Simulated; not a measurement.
# Counting the atoms in a cell of TiPt

TiPt, orthorhombic, space group Pmma (No. 51), a = 4.575 Å, b = 2.739 Å and c = 4.824 Å. Cell and atoms were relaxed with PBEsol.

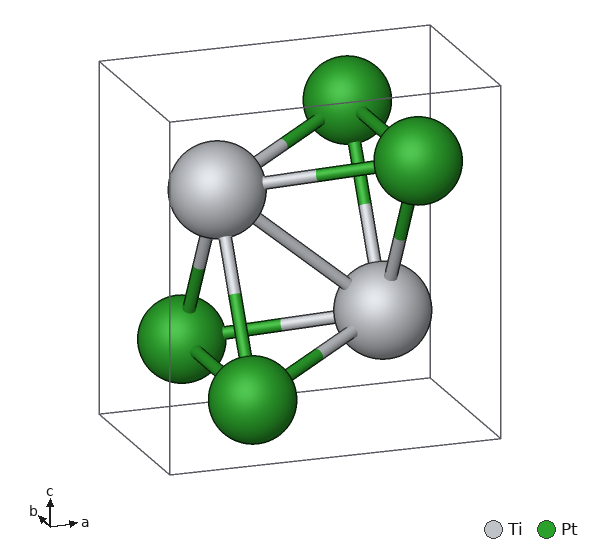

An atom on a face belongs half to this cell, one on an edge a quarter and one at a corner an eighth, since the neighbouring cells share it. That gives:

| element | place | drawn | share of each | atoms |
| --- | --- | --- | --- | --- |
| Ti | inside | 2 | 1 | 2 |
| Pt | on a face | 4 | 1/2 | 2 |

So the cell holds 2 Ti and 2 Pt, which is two formula units of TiPt.

Its volume is 60.44 Å³ and the atoms in it weigh 485.90 u, so the density is 485.90 × 1.6605 / 60.44 = 13.35 g/cm³.

The run (cell relaxation, PBEsol, TiPt, 4 atoms, k-mesh 14×10×10, cutoff 420 eV) took 93 s on 4 threads of Arm Neoverse V2, shared host.
